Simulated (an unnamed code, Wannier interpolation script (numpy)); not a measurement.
# Strain and the Hall conductivities of YHg, part 2 of 2

Aim: follow the Hall conductivities of YHg as the cell is strained.

unnamed code; PBE, plane waves, spinors with spin–orbit coupling; Wannier interpolation.

So far, spin Hall conductivity: step 4 (Berry-phase sums) 323; step 7 (interpolation on dense meshes) 279.

## (8) The state with spin–orbit coupling, the unnamed code

Level of this step: PBE plane-wave DFT on spinors with spin-orbit coupling, PAW potentials (unnamed code).

The cell is changed (volume strain -0.060, counted from the unstrained cell), and the chain is run anew.

The cell differs from the one that the last finished run ended in (a 3.541 → 3.605 Å, b 3.541 → 3.605 Å, c 3.974 → 3.605 Å).

Contents of input.yaml:

```yaml
crystal:
  lattice:
    - [3.60487688, 0.0, 0.0]
    - [0.0, 3.60487688, 0.0]
    - [0.0, 0.0, 3.60487688]
  atoms:
    - { symbol: "Y", position: [0.5, 0.5, 0.5] }
    - { symbol: Hg, position: [0.0, 0.0, 0.0] }
kpoints:
  mp_grid: { grid: [6, 6, 6] }
  band_path:
    path:
      - [0.0, 0.0, 0.0]
      - [0.0, 0.5, 0.0]
      - [0.5, 0.5, 0.0]
      - [0.0, 0.0, 0.0]
      - [0.5, 0.5, 0.5]
      - [0.0, 0.5, 0.0]
    npoints: 15
scf:
  occupations: { method: fermi_dirac, width: 0.05 }
  n_extra_bands: 23
  max_iter: 120
hamiltonian:
  xc: pbe
magnetization:
  noncollinear: true
  spin_orbit: true
output:
  write_bands: true
  eigenvalues: true
checkpoint:
  write: ck
```

Command:

```sh
> dft run input.yaml --threads 4 --pin off --max-ram 9216MiB --backend cpu --events-out ev --progress --plain --runs-dir out
```

Numbers of over 12 decimals in the logs are rounded to 6 here.

The log of the run:

```text
[...]
Crystal: 2 atoms, lattice volume = 46.846 Å³
Basis set: ecut = 420 eV, 925 PW (Γ)
Bands: 54, of which v1, the nominal top of the filled ones, is band 31 counted from 1 (30 counted from 0)
Symmetry: 48 space group operations + 48 with time reversal
[...]
k-points: 20 of 216
Projection manifold: j_resolved (fully-relativistic pseudo-atomic orbitals)
[...]
k-point 0: bands = [... 27 lower, 8.4004, 15.2897, 15.2897, 15.2897, 15.2897, 18.5387, 18.5387, 19.0432, ... 19 higher]
  k-point 1: bands = [... 27 lower, 8.3867, 14.9862, 14.9862, 15.2019, 15.2019, 17.2685, 17.2685, 17.7689, ... 19 higher]
  k-point 2: bands = [... 27 lower, 8.6313, 13.1107, 13.1107, 15.0188, 15.0188, 16.2416, 16.2416, 16.6037, ... 19 higher]
  k-point 19: bands = [... 27 lower, 12.2998, 13.0192, 13.0192, 13.0192, 13.0192, 13.2394, 13.2394, 20.2381, ... 19 higher]
[key lines of the parts left out:]
SCF converged after 8 iterations
Magnetization: |M| = 0.0000 μB,  M = (+0.0000, +0.0000, +0.0000) μB
Free energy (F): -17704.557939 eV
Fermi energy:    15.036989 eV
```

Run time: 5 s. Hardware: 4 threads of Intel Xeon Platinum 8488C (Sapphire Rapids), shared host; peak memory 0.59 GiB.

Numbers from this step:

```
Fermi energy : 15.04 eV
```

The run, held to time reversal, converged; its Fermi energy lies at 15.04 eV on this program's zero.

## (9) Overlaps and projections

The Wannier step is made anew for this run.

Trial orbitals: Y 5s, Y 5p, Y 4d, Hg 6s, Hg 6p and Hg 5d (36 spinor functions). The windows are counted from the Fermi energy of the run before: outer to 30.4 eV above it, frozen to 3.0 eV.

input.yaml, the sections that differ from step 8:

```yaml
kpoints:
  mp_grid: { grid: [6, 6, 6] }
checkpoint:
  read: ck
output:
  wannier:
    kmesh: [4, 4, 4]
    projections:
      - { species: "Y", l: s, shell: 5 }
      - { species: "Y", l: p, shell: 5 }
      - { species: "Y", l: d, shell: 4 }
      - { species: Hg, l: s, shell: 6 }
      - { species: Hg, l: p, shell: 6 }
      - { species: Hg, l: d, shell: 5 }
    seedname: w
    disentanglement: { window: [6.11, 45.43], frozen_window: [6.11, 18.04] }
# crystal, scf, hamiltonian, magnetization: as in step 8
```

The log of the run:

```text
[...]
Crystal: 2 atoms, lattice volume = 46.846 Å³
Basis set: ecut = 420 eV, 925 PW (Γ)
Bands: 54, of which v1, the nominal top of the filled ones, is band 31 counted from 1 (30 counted from 0)
Symmetry: 48 space group operations + 48 with time reversal
[...]
k-points: 20 of 216
Projection manifold: j_resolved (fully-relativistic pseudo-atomic orbitals)
[...]
k-point 0: bands = [... 27 lower, 8.4004, 15.2897, 15.2897, 15.2897, 15.2897, 18.5387, 18.5387, 19.0432, ... 19 higher]
  k-point 1: bands = [... 27 lower, 8.3867, 14.9862, 14.9862, 15.2019, 15.2019, 17.2685, 17.2685, 17.7689, ... 19 higher]
  k-point 2: bands = [... 27 lower, 8.6313, 13.1107, 13.1107, 15.0188, 15.0188, 16.2416, 16.2416, 16.6037, ... 19 higher]
  k-point 19: bands = [... 27 lower, 12.2998, 13.0192, 13.0192, 13.0192, 13.0192, 13.2394, 13.2394, 20.2381, ... 19 higher]
[key lines of the parts left out:]
SCF converged after 2 iterations
Magnetization: |M| = 0.0000 μB,  M = (+0.0000, +0.0000, +0.0000) μB
Free energy (F): -17704.557939 eV
Fermi energy:    15.036987 eV
```

Wall time 10 s (4 threads); peak memory 0.81 GiB; 34 s of CPU time.

The run warns that some states missed the solver's threshold; the test on the path below shows whether that reached the model.

The run wrote the overlaps, projections and energies for the next step.

## (10) Sums over the zone

The script again builds its own model from the overlaps and sums it.

Contents of berry.in:

```
seed = w
model = projections
fermi_energy = 15.03699
temperature = 100
threads = 4
electrons = 15
meshes = 28 28 28  60 60 60  88 88 88
reduce_mesh = true
outer_window = 6.11 44.44
frozen_window = 6.11 18.04
subspace_iterations = 15
spread_steps = 150
start = atomic
l_leaves_out = 2 5  # p shells of the metals
broadening = 0.2
bands_file = bands.tsv
path = 0 0 0  0 0.5 0  0.5 0.5 0  0 0 0  0.5 0.5 0.5  0 0.5 0
check_window = 1.5
```

Command:

```sh
> python berry.py berry.in
```

The log of the run:

```text
Wannier interpolation of Berry-phase quantities

 bands 88, functions 36, k-points 64 (4 4 4), neighbours 6
 states in the outer window: 64 to 70; frozen: 16 to 22
 subspace: Omega_I = 37.2101 A^2 after 15 iterations; least singular value of the projections 8.09e-02; spread descent 150 steps; share on the trial orbitals 0.9880
 total spread 45.5044 A^2
   n      centre (A)                     spread (A^2)
   1    1.8047    0.8351    1.8018     1.5747
   2    1.8000    2.7697    1.8030     1.5746
   3    1.8025    1.8028    0.8358     1.5751
   4    1.8024    1.8019    2.7689     1.5743
   5    2.7686    1.8028    1.8022     1.5749
   6    0.8361    1.8021    1.8025     1.5746
[...]
sums are averaged over 96 operations of the point group (48 with time reversal)
 Fermi level of the model for 15 electrons at 100 K: 14.9961 eV (-41 meV from the typed one)

 bands on the path within 1.5 eV of the Fermi level: miss against the run's own, r.m.s. 26.3 meV, largest 86 meV (706 levels)
 model ready after 16 s

 anomalous Hall conductivity at the Fermi level (S/cm)
   mesh            T = 0: yz          zx          xy    |  T: yz          zx          xy       seconds   points summed
   28   28   28          0.0         0.0         0.0  |         0.0         0.0         0.0      14.9     21952
   60   60   60          0.0         0.0         0.0  |         0.0         0.0         0.0       5.4      7680
   88   88   88          0.0         0.0         0.0  |         0.0         0.0         0.0      15.9     23296
 mesh 28 28 28: spin Hall z:xy x:yz y:zx     338.5     338.5     338.5; orbital    1493.2    1493.2    1493.2; Nernst   0.000   0.000   0.000
 mesh 60 60 60: spin Hall z:xy x:yz y:zx     339.7     339.7     339.7; orbital    1494.6    1494.6    1494.6; Nernst   0.000   0.000   0.000
 mesh 88 88 88: spin Hall z:xy x:yz y:zx     341.6     341.6     341.6; orbital    1493.1    1493.1    1493.1; Nernst   0.000   0.000   0.000
 largest part removed by the averaging on the shifted mesh 28 28 28 (noise of model and mesh): ahc 1, shc 16, ohc 5

 at the Fermi level, T = 100 K: states below 15.001, density of states 2.225 /eV a cell
[...]
plasma energies xx yy zz (eV):    4.153    4.153    4.153
[...]
spin Hall conductivity ((hbar/e) S/cm); rows current, columns field
   x         0.0        0.0        0.0
             0.0        0.0      341.6
             0.0     -341.6        0.0
   y         0.0        0.0     -341.6
             0.0        0.0        0.0
           341.6        0.0        0.0
   z         0.0      341.6        0.0
          -341.6        0.0        0.0
             0.0        0.0        0.0
 orbital (atom-centred) Hall conductivity ((hbar/e) S/cm); rows current, columns field
   x         0.0        0.0        0.0
             0.0        0.0     1493.1
             0.0    -1493.1        0.0
   y         0.0        0.0    -1493.1
             0.0        0.0        0.0
          1493.1        0.0        0.0
   z         0.0     1493.1        0.0
         -1493.1        0.0        0.0
             0.0        0.0        0.0
[...]
done after 52 s
```

Run time: 53 s. Hardware: 4 threads; peak memory 0.34 GiB; 2.8 min of CPU time.

Counting electrons on the dense mesh moves the Fermi energy by -41 meV from the typed one; the mesh and smearing of the self-consistent run and the miss of the model all enter. All sums of the script use the moved value.

The model follows the run's bands within 1.5 eV of the Fermi energy to 26 meV r.m.s. and 86 meV at worst, inside the 50 and 400 meV that were set as limits.

On the meshes from coarse to fine the spin Hall component z:xy at 100 K reads 338, 340 and 342 (hbar/e) S/cm. The last step changes it by under 1 %, so at the Fermi energy the sum has settled for this model.

## (11) Trends

```csv
run,spin Hall conductivity ((hbar/e) S/cm),"miss along the path near the Fermi energy, r.m.s. (eV)",core-minutes
unstrained,323,0.0250,4.3
axial strain +0.080,279,0.0187,4.4
volume strain -0.060,342,0.0263,4.5
```

The runs together, line z:xy. Table of spin Hall conductivity, z:xy by shift of the Fermi energy, zero at the neutral filling; values in (hbar/e) S/cm:

```csv
shift of the Fermi energy (eV),unstrained,axial strain +0.080,volume strain -0.060
-1.50,-6.5,42,-31.9
-1.25,-87.1,49.7,-94.8
-1.00,-116,26.4,-105
-0.75,-36.5,-14,-23.5
-0.50,110,-5.7,109
-0.25,293,69.9,291
0.00,323,279,342
0.25,4.1,284,3.3
0.50,222,-82.5,253
0.75,-6.5,-51.9,-4
1.00,-225,-29,-222
1.25,-361,-127,-332
1.50,-390,-539,-562
```

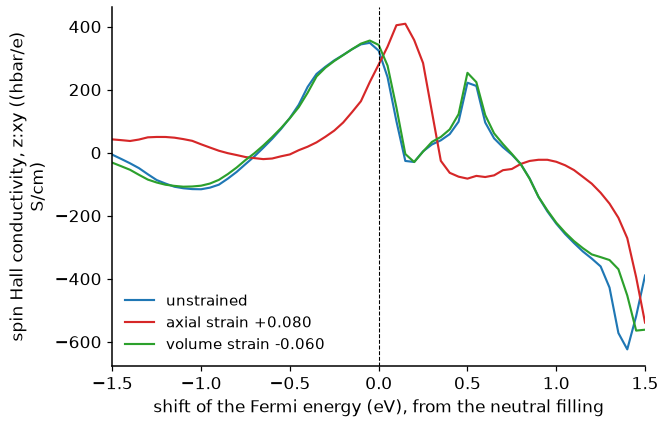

Spin Hall conductivity, z:xy, plotted against shift of the Fermi energy.

The three components z:xy, x:yz and y:zx, in (ħ/e) S/cm:

```csv
run,z:xy,x:yz,y:zx
unstrained,323,323,323
axial strain +0.080,279,270,237
volume strain -0.060,342,342,342
```

## (12) Results

```
spin Hall conductivity z:xy, unstrained           : 323 (hbar/e) S/cm
spin Hall conductivity z:xy, axial strain +0.080  : 279 (hbar/e) S/cm
spin Hall conductivity z:xy, volume strain -0.060 : 342 (hbar/e) S/cm
```

What this shows: The component that moves most, y:zx, spans 237 to 342 (ħ/e) S/cm over the 3 runs whose values stand, and z:xy spans 279 to 342. Atoms moved with the cell and were not relaxed. Axial strain changes the main axis by the stated share at fixed volume. Only the intrinsic part is computed; wherever there are carriers, scattering adds side-jump and skew parts of either sign.

[Logs and program files are shortened in this print: banners, set-up blocks, solver, clock and traceback lines can be left out without a mark of their own.]

[Logs are printed without paths, hosts, clocks, repeated set-up lines and the standing remarks that a program may print on its own settings, such as how far it seeks lower states.]

[Hosts, paths, dates, database ids (printed as entryN), source tags and the programs' standing remarks are cut or masked in the printed files.]

[Where a cell is said to come from a database of computed structures, the database is the Materials Project.]

[Lattice constants of own cells that a recipe calls measured were typed without a cited source.]
